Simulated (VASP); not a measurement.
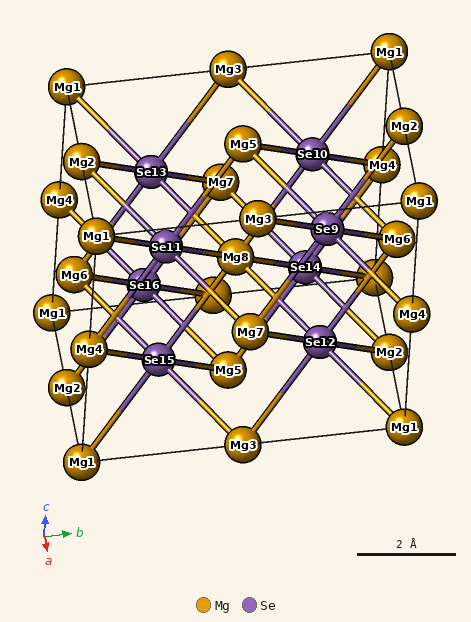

The structure as given in the input (ball-and-stick view of the cell of the calculation, seen at an oblique angle; atoms are numbered from 1 in the order of the input).

Run report: MgSe, molecular dynamics (part 1 of 6)

The run: molecular dynamics of MgSe (Fm-3m, 16 atoms in the cell). Method and program: Kohn-Sham DFT of a periodic cell, PBE, VASP PAW PBE potentials, recommended, no spin polarisation (VASP 6.6.1).

The structure derives from an entry of the Crystallography Open Database. It belongs to a series of runs on one base structure; here: dynamics (NVT, Langevin thermostat) at 800 K, volume × 1.02.

INCAR
```
SYSTEM = MgSe
PREC = Accurate ; ENCUT = 520
EDIFF = 1E-5 ; ISMEAR = -1
SIGMA = 0.0689 ; LREAL = Auto
LASPH = .True. ; NELM = 100
ALGO = Normal ; ISIF = 2
LWAVE = .False. ; LCHARG = .True.
GGA = PE ; NBANDS = 46
IBRION = 0 ; NSW = 36
POTIM = 3.0 ; TEBEG = 800.0
TEEND = 800.0 ; ISYM = 0
NELMIN = 4 ; RANDOM_SEED = 82980 0 0
MDALGO = 3 ; LANGEVIN_GAMMA = 5 5
```

KPOINTS
```
Automatic mesh
0
Gamma
  2 2 2
  0.5 0.5 0.5
```

POSCAR
```
MgSe
1.0
   -5.4871003898      5.4871003898      0.0000000000
   -5.4871003898      0.0000000000      5.4871003898
    0.0000000000      5.4871003898      5.4871003898
Mg Se
8 8
Direct
    0.0000000000      0.0000000000      0.0000000000
    0.5000000000      0.0000000000      0.0000000000
    0.0000000000      0.5000000000      0.0000000000
    0.0000000000      0.0000000000      0.5000000000
    0.5000000000      0.5000000000      0.0000000000
    0.5000000000      0.0000000000      0.5000000000
    0.0000000000      0.5000000000      0.5000000000
    0.5000000000      0.5000000000      0.5000000000
    0.7500000000      0.7500000000      0.7500000000
    0.2500000000      0.7500000000      0.7500000000
    0.7500000000      0.2500000000      0.7500000000
    0.7500000000      0.7500000000      0.2500000000
    0.2500000000      0.2500000000      0.7500000000
    0.2500000000      0.7500000000      0.2500000000
    0.7500000000      0.2500000000      0.2500000000
    0.2500000000      0.2500000000      0.2500000000
```

Run on 1 thread of Intel Xeon (Granite Rapids), 176 GiB of memory available, shared host.

Launched with:
```bash
cat potpaw_PBE.64/Mg/POTCAR potpaw_PBE.64/Se/POTCAR > POTCAR
mpirun -np 1 vasp_std > vasp.out
```

OSZICAR
```
N       E                     dE             d eps       ncg     rms          rms(c)
DAV:   1     0.286554990423E+03    0.28655E+03   -0.24230E+04  1472   0.115E+03
DAV:   2    -0.318105709780E+02   -0.31837E+03   -0.30220E+03  1900   0.175E+02
DAV:   3    -0.619380624838E+02   -0.30127E+02   -0.29941E+02  1872   0.577E+01
DAV:   4    -0.623774380506E+02   -0.43938E+00   -0.43866E+00  1816   0.802E+00
DAV:   5    -0.623825683596E+02   -0.51303E-02   -0.51293E-02  1746   0.906E-01    0.835E+00
DAV:   6    -0.602750715986E+02    0.21075E+01   -0.34300E+00  1616   0.485E+00    0.540E+00
DAV:   7    -0.599262921684E+02    0.34878E+00   -0.15120E+00  1832   0.335E+00    0.250E+00
DAV:   8    -0.599219585401E+02    0.43336E-02   -0.64181E-02  1714   0.912E-01    0.354E-01
DAV:   9    -0.599218763395E+02    0.82201E-04   -0.75815E-04  1738   0.107E-01    0.252E-01
DAV:  10    -0.599220898722E+02   -0.21353E-03   -0.14034E-03  1796   0.118E-01    0.115E-01
DAV:  11    -0.599220330913E+02    0.56781E-04   -0.19918E-04  1724   0.393E-02    0.197E-02
DAV:  12    -0.599220331858E+02   -0.94538E-07   -0.96717E-06  1058   0.102E-02
      1 T=   794. E= -.58280199E+02 F= -.59922033E+02 E0= -.59922033E+02  EK= 0.16418E+01 SP= 0.00E+00 SK= 0.00E+00
       N       E                     dE             d eps       ncg     rms          rms(c)
DAV:   1    -0.598980525394E+02    0.23981E-01   -0.17629E+00  1532   0.462E+00    0.615E-01
DAV:   2    -0.599066382113E+02   -0.85857E-02   -0.10947E-01  1754   0.113E+00    0.225E-01
DAV:   3    -0.599061993304E+02    0.43888E-03   -0.26678E-03  1790   0.191E-01    0.159E-01
DAV:   4    -0.599060095208E+02    0.18981E-03   -0.47914E-04  1748   0.798E-02    0.686E-02
DAV:   5    -0.599059855484E+02    0.23972E-04   -0.18404E-04  1776   0.577E-02    0.231E-02
DAV:   6    -0.599059850243E+02    0.52405E-06   -0.67911E-05  1762   0.327E-02
      2 T=   786. E= -.58280650E+02 F= -.59905985E+02 E0= -.59905985E+02  EK= 0.16253E+01 SP= 0.00E+00 SK= 0.00E+00
       N       E                     dE             d eps       ncg     rms          rms(c)
DAV:   1    -0.598519839251E+02    0.54002E-01   -0.31042E-02  1730   0.196E+00    0.219E-01
DAV:   2    -0.598546286530E+02   -0.26447E-02   -0.28999E-02  1664   0.543E-01    0.105E-01
DAV:   3    -0.598545570008E+02    0.71652E-04   -0.35670E-04  1840   0.783E-02    0.641E-02
DAV:   4    -0.598545110235E+02    0.45977E-04   -0.73017E-05  1758   0.305E-02    0.417E-02
DAV:   5    -0.598544944536E+02    0.16570E-04   -0.58801E-05  1630   0.263E-02    0.178E-02
DAV:   6    -0.598544944857E+02   -0.32130E-07   -0.10269E-05   952   0.120E-02
      3 T=   766. E= -.58271274E+02 F= -.59854494E+02 E0= -.59854494E+02  EK= 0.15832E+01 SP= 0.00E+00 SK= 0.00E+00
       N       E                     dE             d eps       ncg     rms          rms(c)
DAV:   1    -0.597657416459E+02    0.88753E-01   -0.35991E-02  1692   0.199E+00    0.180E-01
DAV:   2    -0.597682828650E+02   -0.25412E-02   -0.27661E-02  1680   0.531E-01    0.940E-02
DAV:   3    -0.597681979917E+02    0.84873E-04   -0.31918E-04  1832   0.750E-02    0.611E-02
DAV:   4    -0.597681499176E+02    0.48074E-04   -0.83315E-05  1744   0.332E-02    0.391E-02
DAV:   5    -0.597681380269E+02    0.11891E-04   -0.53872E-05  1624   0.244E-02    0.188E-02
DAV:   6    -0.597681372663E+02    0.76068E-06   -0.58299E-06   952   0.988E-03
      4 T=   740. E= -.58237918E+02 F= -.59768137E+02 E0= -.59768137E+02  EK= 0.15302E+01 SP= 0.00E+00 SK= 0.00E+00
       N       E                     dE             d eps       ncg     rms          rms(c)
DAV:   1    -0.596519061140E+02    0.11623E+00   -0.48714E-02  1712   0.208E+00    0.159E-01
DAV:   2    -0.596545275898E+02   -0.26215E-02   -0.28496E-02  1680   0.538E-01    0.798E-02
DAV:   3    -0.596544076305E+02    0.11996E-03   -0.31172E-04  1808   0.760E-02    0.569E-02
DAV:   4    -0.596543375257E+02    0.70105E-04   -0.15671E-04  1756   0.468E-02    0.300E-02
DAV:   5    -0.596543310621E+02    0.64637E-05   -0.81164E-05  1752   0.305E-02
      5 T=   693. E= -.58221058E+02 F= -.59654331E+02 E0= -.59654331E+02  EK= 0.14333E+01 SP= 0.00E+00 SK= 0.00E+00
       N       E                     dE             d eps       ncg     rms          rms(c)
DAV:   1    -0.595146126021E+02    0.13972E+00   -0.27136E-02  1706   0.190E+00    0.180E-01
DAV:   2    -0.595166799055E+02   -0.20673E-02   -0.22217E-02  1640   0.479E-01    0.853E-02
DAV:   3    -0.595166229291E+02    0.56976E-04   -0.21902E-04  1858   0.638E-02    0.531E-02
DAV:   4    -0.595165881966E+02    0.34733E-04   -0.59997E-05  1680   0.283E-02    0.325E-02
DAV:   5    -0.595165812070E+02    0.69897E-05   -0.36441E-05  1532   0.202E-02
      6 T=   635. E= -.58202469E+02 F= -.59516581E+02 E0= -.59516581E+02  EK= 0.13141E+01 SP= 0.00E+00 SK= 0.00E+00
       N       E                     dE             d eps       ncg     rms          rms(c)
DAV:   1    -0.593620586992E+02    0.15453E+00   -0.31064E-02  1604   0.181E+00    0.189E-01
DAV:   2    -0.593641245630E+02   -0.20659E-02   -0.21938E-02  1632   0.478E-01    0.100E-01
DAV:   3    -0.593640634828E+02    0.61080E-04   -0.22864E-04  1864   0.649E-02    0.631E-02
DAV:   4    -0.593640252040E+02    0.38279E-04   -0.82211E-05  1708   0.329E-02    0.360E-02
DAV:   5    -0.593640217571E+02    0.34469E-05   -0.32753E-05  1434   0.190E-02
      7 T=   570. E= -.58184958E+02 F= -.59364022E+02 E0= -.59364022E+02  EK= 0.11791E+01 SP= 0.00E+00 SK= 0.00E+00
       N       E                     dE             d eps       ncg     rms          rms(c)
DAV:   1    -0.592110208811E+02    0.15300E+00   -0.68954E-02  1660   0.188E+00    0.194E-01
DAV:   2    -0.592133210285E+02   -0.23001E-02   -0.24973E-02  1652   0.500E-01    0.943E-02
DAV:   3    -0.592132366261E+02    0.84402E-04   -0.28566E-04  1834   0.698E-02    0.628E-02
DAV:   4    -0.592131809431E+02    0.55683E-04   -0.10997E-04  1770   0.394E-02    0.317E-02
DAV:   5    -0.592131755354E+02    0.54077E-05   -0.55494E-05  1690   0.258E-02
      8 T=   492. E= -.58196400E+02 F= -.59213176E+02 E0= -.59213176E+02  EK= 0.10168E+01 SP= 0.00E+00 SK= 0.00E+00
       N       E                     dE             d eps       ncg     rms          rms(c)
DAV:   1    -0.590694369017E+02    0.14374E+00   -0.33331E-02  1672   0.162E+00    0.151E-01
DAV:   2    -0.590710272518E+02   -0.15904E-02   -0.17071E-02  1630   0.414E-01    0.737E-02
DAV:   3    -0.590709717768E+02    0.55475E-04   -0.19284E-04  1856   0.581E-02    0.479E-02
DAV:   4    -0.590709388463E+02    0.32930E-04   -0.68386E-05  1680   0.298E-02    0.265E-02
DAV:   5    -0.590709348416E+02    0.40047E-05   -0.28525E-05  1312   0.181E-02
      9 T=   406. E= -.58230852E+02 F= -.59070935E+02 E0= -.59070935E+02  EK= 0.84008E+00 SP= 0.00E+00 SK= 0.00E+00
       N       E                     dE             d eps       ncg     rms          rms(c)
DAV:   1    -0.589393694392E+02    0.13157E+00   -0.22520E-02  1566   0.145E+00    0.139E-01
DAV:   2    -0.589405131211E+02   -0.11437E-02   -0.12753E-02  1634   0.363E-01    0.708E-02
DAV:   3    -0.589404844153E+02    0.28706E-04   -0.20526E-04  1854   0.555E-02    0.451E-02
DAV:   4    -0.589404637065E+02    0.20709E-04   -0.29042E-05  1356   0.199E-02    0.280E-02
DAV:   5    -0.589404567279E+02    0.69786E-05   -0.27045E-05  1198   0.196E-02
     10 T=   331. E= -.58256302E+02 F= -.58940457E+02 E0= -.58940457E+02  EK= 0.68415E+00 SP= 0.00E+00 SK= 0.00E+00
       N       E                     dE             d eps       ncg     rms          rms(c)
DAV:   1    -0.588113147286E+02    0.12915E+00   -0.38106E-02  1526   0.138E+00    0.174E-01
DAV:   2    -0.588126802963E+02   -0.13656E-02   -0.15012E-02  1640   0.388E-01    0.822E-02
DAV:   3    -0.588126279215E+02    0.52375E-04   -0.22741E-04  1864   0.594E-02    0.508E-02
DAV:   4    -0.588125954811E+02    0.32440E-04   -0.69678E-05  1744   0.306E-02    0.282E-02
DAV:   5    -0.588125903512E+02    0.51300E-05   -0.28351E-05  1302   0.202E-02
     11 T=   290. E= -.58211791E+02 F= -.58812590E+02 E0= -.58812590E+02  EK= 0.60080E+00 SP= 0.00E+00 SK= 0.00E+00
       N       E                     dE             d eps       ncg     rms          rms(c)
DAV:   1    -0.586945393425E+02    0.11806E+00   -0.40011E-02  1692   0.139E+00    0.116E-01
DAV:   2    -0.586957342007E+02   -0.11949E-02   -0.13104E-02  1628   0.376E-01    0.587E-02
DAV:   3    -0.586956915012E+02    0.42700E-04   -0.17131E-04  1848   0.532E-02    0.433E-02
DAV:   4    -0.586956676409E+02    0.23860E-04   -0.48314E-05  1676   0.255E-02    0.234E-02
DAV:   5    -0.586956628225E+02    0.48184E-05   -0.26987E-05  1286   0.192E-02
     12 T=   260. E= -.58157528E+02 F= -.58695663E+02 E0= -.58695663E+02  EK= 0.53814E+00 SP= 0.00E+00 SK= 0.00E+00
       N       E                     dE             d eps       ncg     rms          rms(c)
DAV:   1    -0.586021856224E+02    0.93482E-01   -0.44528E-02  1584   0.134E+00    0.154E-01
DAV:   2    -0.586033320646E+02   -0.11464E-02   -0.13719E-02  1696   0.381E-01    0.744E-02
DAV:   3    -0.586032934784E+02    0.38586E-04   -0.33995E-04  1820   0.675E-02    0.463E-02
DAV:   4    -0.586032659671E+02    0.27511E-04   -0.46504E-05  1724   0.243E-02    0.268E-02
DAV:   5    -0.586032558136E+02    0.10154E-04   -0.34033E-05  1630   0.227E-02    0.124E-02
DAV:   6    -0.586032556153E+02    0.19825E-06   -0.79520E-06   952   0.112E-02
     13 T=   236. E= -.58115037E+02 F= -.58603256E+02 E0= -.58603256E+02  EK= 0.48822E+00 SP= 0.00E+00 SK= 0.00E+00
       N       E                     dE             d eps       ncg     rms          rms(c)
DAV:   1    -0.585388258035E+02    0.64430E-01   -0.31945E-02  1572   0.127E+00    0.141E-01
DAV:   2    -0.585401533466E+02   -0.13275E-02   -0.15021E-02  1674   0.389E-01    0.759E-02
DAV:   3    -0.585401074130E+02    0.45934E-04   -0.23927E-04  1818   0.614E-02    0.509E-02
DAV:   4    -0.585400756556E+02    0.31757E-04   -0.51653E-05  1670   0.254E-02    0.320E-02
DAV:   5    -0.585400630898E+02    0.12566E-04   -0.48836E-05  1704   0.247E-02    0.142E-02
DAV:   6    -0.585400632557E+02   -0.16594E-06   -0.88861E-06   952   0.111E-02
     14 T=   215. E= -.58095351E+02 F= -.58540063E+02 E0= -.58540063E+02  EK= 0.44471E+00 SP= 0.00E+00 SK= 0.00E+00
       N       E                     dE             d eps       ncg     rms          rms(c)
DAV:   1    -0.585160239710E+02    0.24039E-01   -0.75311E-02  1612   0.141E+00    0.174E-01
DAV:   2    -0.585177301913E+02   -0.17062E-02   -0.19270E-02  1652   0.440E-01    0.808E-02
DAV:   3    -0.585176503351E+02    0.79856E-04   -0.26155E-04  1832   0.659E-02    0.561E-02
DAV:   4    -0.585176075140E+02    0.42821E-04   -0.98738E-05  1720   0.363E-02    0.313E-02
DAV:   5    -0.585176015609E+02    0.59531E-05   -0.51253E-05  1630   0.237E-02
     15 T=   208. E= -.58087229E+02 F= -.58517602E+02 E0= -.58517602E+02  EK= 0.43037E+00 SP= 0.00E+00 SK= 0.00E+00
       N       E                     dE             d eps       ncg     rms          rms(c)
DAV:   1    -0.585290235224E+02   -0.11416E-01   -0.47034E-02  1608   0.134E+00    0.160E-01
DAV:   2    -0.585305098339E+02   -0.14863E-02   -0.16547E-02  1634   0.409E-01    0.817E-02
DAV:   3    -0.585304493971E+02    0.60437E-04   -0.20376E-04  1868   0.600E-02    0.539E-02
DAV:   4    -0.585304110079E+02    0.38389E-04   -0.78079E-05  1714   0.333E-02    0.307E-02
DAV:   5    -0.585304052581E+02    0.57498E-05   -0.50374E-05  1654   0.240E-02
     16 T=   226. E= -.58063056E+02 F= -.58530405E+02 E0= -.58530405E+02  EK= 0.46735E+00 SP= 0.00E+00 SK= 0.00E+00
       N       E                     dE             d eps       ncg     rms          rms(c)
DAV:   1    -0.585830961286E+02   -0.52685E-01   -0.65793E-02  1496   0.142E+00    0.201E-01
DAV:   2    -0.585848325579E+02   -0.17364E-02   -0.18776E-02  1616   0.431E-01    0.968E-02
DAV:   3    -0.585847682767E+02    0.64281E-04   -0.18673E-04  1842   0.590E-02    0.632E-02
DAV:   4    -0.585847274703E+02    0.40806E-04   -0.89578E-05  1702   0.354E-02    0.349E-02
DAV:   5    -0.585847238227E+02    0.36476E-05   -0.43457E-05  1360   0.213E-02
     17 T=   259. E= -.58048362E+02 F= -.58584724E+02 E0= -.58584724E+02  EK= 0.53636E+00 SP= 0.00E+00 SK= 0.00E+00
       N       E                     dE             d eps       ncg     rms          rms(c)
DAV:   1    -0.586655437888E+02   -0.80816E-01   -0.71590E-02  1600   0.158E+00    0.179E-01
DAV:   2    -0.586674654588E+02   -0.19217E-02   -0.21212E-02  1630   0.470E-01    0.862E-02
DAV:   3    -0.586673947690E+02    0.70690E-04   -0.26859E-04  1824   0.673E-02    0.591E-02
DAV:   4    -0.586673481142E+02    0.46655E-04   -0.83796E-05  1690   0.334E-02    0.332E-02
DAV:   5    -0.586673394823E+02    0.86319E-05   -0.60762E-05  1616   0.253E-02
     18 T=   321. E= -.58003557E+02 F= -.58667339E+02 E0= -.58667339E+02  EK= 0.66378E+00 SP= 0.00E+00 SK= 0.00E+00
       N       E                     dE             d eps       ncg     rms          rms(c)
DAV:   1    -0.587637573610E+02   -0.96409E-01   -0.36908E-02  1600   0.154E+00    0.193E-01
DAV:   2    -0.587655883863E+02   -0.18310E-02   -0.20058E-02  1634   0.455E-01    0.941E-02
DAV:   3    -0.587655189528E+02    0.69434E-04   -0.29387E-04  1834   0.699E-02    0.569E-02
DAV:   4    -0.587654792237E+02    0.39729E-04   -0.85972E-05  1724   0.342E-02    0.339E-02
DAV:   5    -0.587654733243E+02    0.58993E-05   -0.45805E-05  1646   0.227E-02
     19 T=   422. E= -.57892416E+02 F= -.58765473E+02 E0= -.58765473E+02  EK= 0.87306E+00 SP= 0.00E+00 SK= 0.00E+00
       N       E                     dE             d eps       ncg     rms          rms(c)
DAV:   1    -0.588643677890E+02   -0.98889E-01   -0.57118E-02  1484   0.179E+00    0.232E-01
DAV:   2    -0.588671150447E+02   -0.27473E-02   -0.30644E-02  1638   0.548E-01    0.125E-01
DAV:   3    -0.588670215612E+02    0.93484E-04   -0.43072E-04  1866   0.840E-02    0.771E-02
DAV:   4    -0.588669603766E+02    0.61185E-04   -0.97794E-05  1740   0.362E-02    0.502E-02
DAV:   5    -0.588669393074E+02    0.21069E-04   -0.83782E-05  1716   0.314E-02    0.227E-02
DAV:   6    -0.588669388258E+02    0.48162E-06   -0.13641E-05   964   0.146E-02
     20 T=   520. E= -.57790648E+02 F= -.58866939E+02 E0= -.58866939E+02  EK= 0.10763E+01 SP= 0.00E+00 SK= 0.00E+00
       N       E                     dE             d eps       ncg     rms          rms(c)
DAV:   1    -0.589626084288E+02   -0.95669E-01   -0.62032E-02  1600   0.189E+00    0.213E-01
DAV:   2    -0.589655127568E+02   -0.29043E-02   -0.32257E-02  1628   0.566E-01    0.107E-01
DAV:   3    -0.589653839932E+02    0.12876E-03   -0.40525E-04  1864   0.853E-02    0.695E-02
DAV:   4    -0.589653122151E+02    0.71778E-04   -0.14888E-04  1700   0.448E-02    0.413E-02
DAV:   5    -0.589652969193E+02    0.15296E-04   -0.81009E-05  1682   0.305E-02    0.196E-02
DAV:   6    -0.589652953824E+02    0.15369E-05   -0.80133E-06   952   0.123E-02
     21 T=   557. E= -.57814110E+02 F= -.58965295E+02 E0= -.58965295E+02  EK= 0.11512E+01 SP= 0.00E+00 SK= 0.00E+00
       N       E                     dE             d eps       ncg     rms          rms(c)
DAV:   1    -0.590341781906E+02   -0.68881E-01   -0.22511E-02  1588   0.178E+00    0.155E-01
DAV:   2    -0.590360669171E+02   -0.18887E-02   -0.21019E-02  1668   0.463E-01    0.791E-02
DAV:   3    -0.590359970034E+02    0.69914E-04   -0.25269E-04  1820   0.678E-02    0.506E-02
DAV:   4    -0.590359576205E+02    0.39383E-04   -0.70699E-05  1762   0.309E-02    0.316E-02
DAV:   5    -0.590359455432E+02    0.12077E-04   -0.49982E-05  1630   0.251E-02    0.131E-02
DAV:   6    -0.590359457019E+02   -0.15873E-06   -0.88075E-06   952   0.116E-02
     22 T=   554. E= -.57890946E+02 F= -.59035946E+02 E0= -.59035946E+02  EK= 0.11450E+01 SP= 0.00E+00 SK= 0.00E+00
       N       E                     dE             d eps       ncg     rms          rms(c)
```

The PBE dynamics run behind this (16 atoms in its input) took 52 min of wall time on one MPI rank of Intel Xeon 6975P-C (Granite Rapids). The machine was shared with other jobs, which can slow a run.
